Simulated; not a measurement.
# V_O in ZnO: formation energy and charge states

An O vacancy (V_O) in ZnO (P6₃mc), in a supercell of 72 atoms. The total energies were computed with r²SCAN. Zero on the horizontal axis is the valence edge.

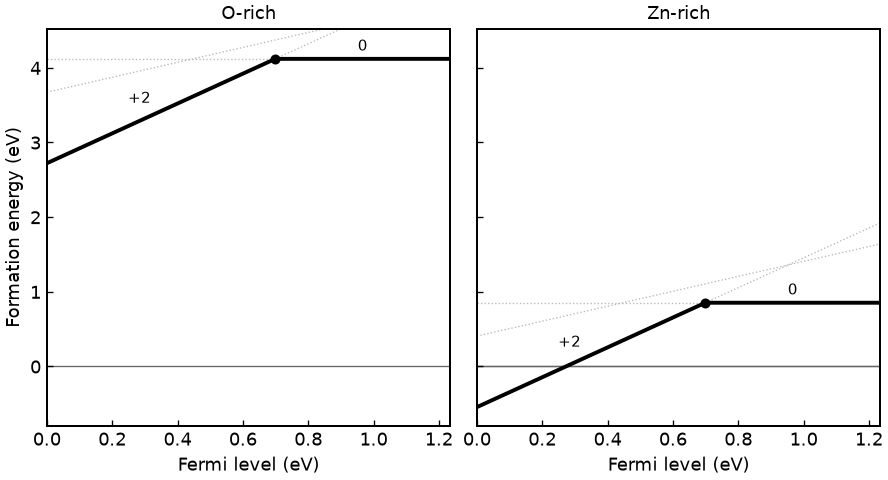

From the valence edge to the conduction edge the lowest charge state goes +2 → 0. The transition level is ε(+2/0) = 0.70 eV above the valence edge. +1 is never the lowest state: the defect goes from +2 straight to 0, which is called negative-U behaviour. Going from O-rich to Zn-rich conditions lowers all formation energies by 3.27 eV and leaves the transition levels where they are. Dotted lines continue the other charge states. Under Zn-rich conditions the energy falls below zero for some positions of the Fermi level, where the crystal would take up the defect by itself. Each limit is set by that element alone; where another compound of these elements is stable, the true range is narrower. Charge states from +2 to −1 were run. In charge state −1 carriers would sit in a band of the host, so it is left out. The corrections for finite cell size reach 0.51 eV. The gap is 1.23 eV in r²SCAN, as a rule still less than the measured one.

Measured cost of this study's runs, whether or not they are used above, on shared hosts:

| run | level | formula | atoms | charge | k-mesh | cutoff | hardware | runs | wall time |
| --- | --- | --- | --- | --- | --- | --- | --- | --- | --- |
| cell relaxation | r2SCAN | ZnO | 4 | 0 | 10×10×6 | 500 eV | 1 × NVIDIA GB200 (shared by up to 2 runs) with 32 threads of Arm Neoverse V2 | 1 | 2.9 s |
| relaxation of atoms | r2SCAN | ZnO | 72 | 0 | 1×1×1 | 500 eV | 1 × NVIDIA GB200 (shared by up to 2 runs) with 32 threads of Arm Neoverse V2 | 2 | 2 to 3.3 s each |
| SCF | r2SCAN | ZnO | 4 | 0 | 10×10×6 | 500 eV | 1 × NVIDIA GB200 (shared by up to 2 runs) with 32 threads of Arm Neoverse V2 | 1 | 1 s |
| SCF | r2SCAN | ZnO | 72 | 0 | 1×1×1 | 500 eV | 1 × NVIDIA GB200 (shared by up to 2 runs) with 32 threads of Arm Neoverse V2 | 2 | 1.4 to 1.8 s each |
| relaxation of atoms | r2SCAN, spin-polarised | Zn36O35 | 71 | -1 to +1 | 1×1×1 | 500 eV | 1 × NVIDIA GB200 (shared by up to 2 runs) with 32 threads of Arm Neoverse V2 | 2 | 8.2 to 8.8 s each |
| relaxation of atoms | r2SCAN | Zn36O35 | 71 | 0 to +2 | 1×1×1 | 500 eV | 1 × NVIDIA GB200 (shared by up to 2 runs) with 32 threads of Arm Neoverse V2 | 2 | 5.7 s each |
| relaxation of atoms | r2SCAN | ZnO | 4 | 0 | 3×3×2 | 500 eV | 1 × NVIDIA GB200 (shared by up to 2 runs) with 32 threads of Arm Neoverse V2 | 1 | 2.4 s |
| SCF and fields at the nuclei, from a saved state | r2SCAN, spin-polarised | Zn36O35 | 71 | -1 to +1 | 2×2×2 | 500 eV | 1 × NVIDIA GB200 (shared by up to 2 runs) with 32 threads of Arm Neoverse V2 | 2 | 8.8 to 9 s each |
| SCF, from a saved state | r2SCAN | Zn36O35 | 71 | 0 to +2 | 2×2×2 | 500 eV | 1 × NVIDIA GB200 (shared by up to 2 runs) with 32 threads of Arm Neoverse V2 | 2 | 3.3 to 3.4 s each |
| SCF and bands | r2SCAN | ZnO | 4 | 0 | 6×6×4 | 500 eV | 1 × NVIDIA GB200 (shared by up to 2 runs) with 32 threads of Arm Neoverse V2 | 1 | 2.1 s |
| place-levels (post-processing) | r2SCAN | Zn36O35 | 71 | 0 | – | – | 32 threads of Arm Neoverse V2 | 1 | 0.24 s |

Each time is that of one step. Some steps read the files of earlier runs, which need not all be listed here.
